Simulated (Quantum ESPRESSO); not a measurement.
# 1T-TiS₂ bilayer: valence photoemission at four photon energies

1T-TiS₂ bilayer, a = 3.355 Å in the plane. Calculated in Quantum ESPRESSO with the PBE functional (a plane-wave cutoff of 544 eV and 12 × 12 × 1 k-points). Each shell's density of states is weighted with its atomic cross section and broadened (Gaussian of 0.35 eV, Lorentzian of 0.05 eV growing by 0.08 eV per eV of depth). Atoms further below the surface count less.

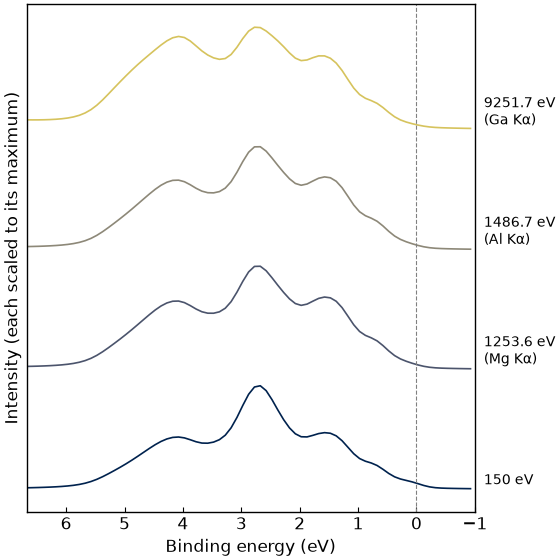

Shares of the plotted intensity:

| photon energy | S 3p (%) | Ti 3d (%) | S 3s (%) | Ti 4s (%) |
| --- | --- | --- | --- | --- |
| 150 eV | 63 | 35 | 2 | 0 |
| 1253.6 eV (Mg Kα) | 81 | 8 | 8 | 2 |
| 1486.7 eV (Al Kα) | 81 | 7 | 10 | 2 |
| 9251.7 eV (Ga Kα) | 54 | 1 | 34 | 11 |

The strongest peak in the plot stays near 2.7 eV at every photon energy. S 3s gives 2 % of the plotted intensity at 150 eV and 34 % at 9251.7 eV. Another strong line lies outside the plot: S 3s at 12.1 eV (with 1253.6, 1486.7 and 9251.7 eV photons).

Measured spectra hold satellites and a background too, and their peaks are shifted by self-energy effects. Counted by oxidation states this would be a semiconductor: PBE makes gaps too small and may have closed this one.

Wall times in the study that this comes from, which may hold more runs than are used here (PBE, TiS2, 6 atoms, k-mesh 12×12×1, cutoff 544.2 eV), all on 4 MPI ranks of Intel Xeon Platinum 8259CL at 2.50GHz (Skylake/Cascade Lake), shared host:

| program | run | wall time |
| --- | --- | --- |
| Quantum ESPRESSO's pw.x | SCF | 47 s |
| Quantum ESPRESSO's projwfc.x | projections | 1.9 s |

Each time is that of one step. Some steps read the files of earlier runs, which need not all be listed here.

[This study's Quantum ESPRESSO runs used version 7.5.]
